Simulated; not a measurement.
# LiPb(100) seen layer by layer

A slab of LiPb (space group R3̄m) with (100) faces that both end in Li, which leaves the slab with another make-up than the crystal, 7 atomic planes thick (a = 3.542 Å in the plane). The left map weighs each state by its share in the outer layers of one face and the vacuum above them, the right one by its share in a slice in the middle. Computed with PBEsol (a plane-wave cutoff of 420 eV and 10 × 10 × 1 k-points). Zero is the Fermi level.

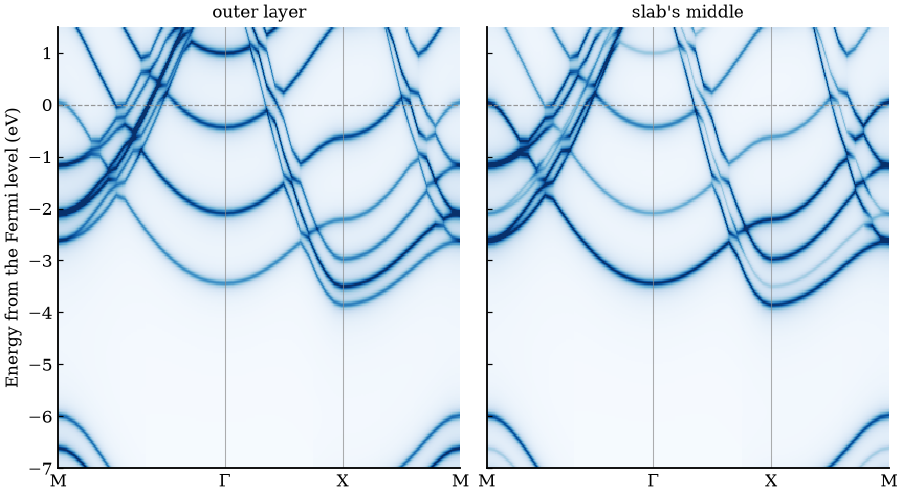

The most surface-bound level at the labelled points is the one at −3.50 eV at X, with 85 % of its weight in the two outer regions.

| point | energy (eV) | weight in the two outer regions (%) | weight in the middle region (%) |
| --- | --- | --- | --- |
| X | −3.50 | 85 | 9 |
| M | −6.61 | 84 | 9 |

That is how surface states and resonances show up in a slab. With only 7 planes, though, a film level with a node in the middle can look much the same. For comparison, half of all levels shown have more than 51 % of their weight in the outer regions and more than 47 % in the middle one. In a film of 7 planes other surface states can reach the middle too and so miss this list.

For this picture levels are drawn 100 meV wide (full width at half height), and joined by number between the computed points, so a crossing can look like a narrow gap; dark means much weight. Each panel has its own colour scale. Whether LiPb takes this crystal structure at room conditions isn't tested here. Spin–orbit coupling is left out. It splits the 6p states of Pb by over 1 eV, so the real states there look different.

Run time: 8.1 s on 4 threads of Intel Xeon Platinum 8375C at 2.90GHz (Ice Lake), shared host (SCF, states at listed k-points, fields at the nuclei and DOS, PBEsol, Li4Pb3, 7 atoms, k-mesh 10×10×1, cutoff 420 eV).
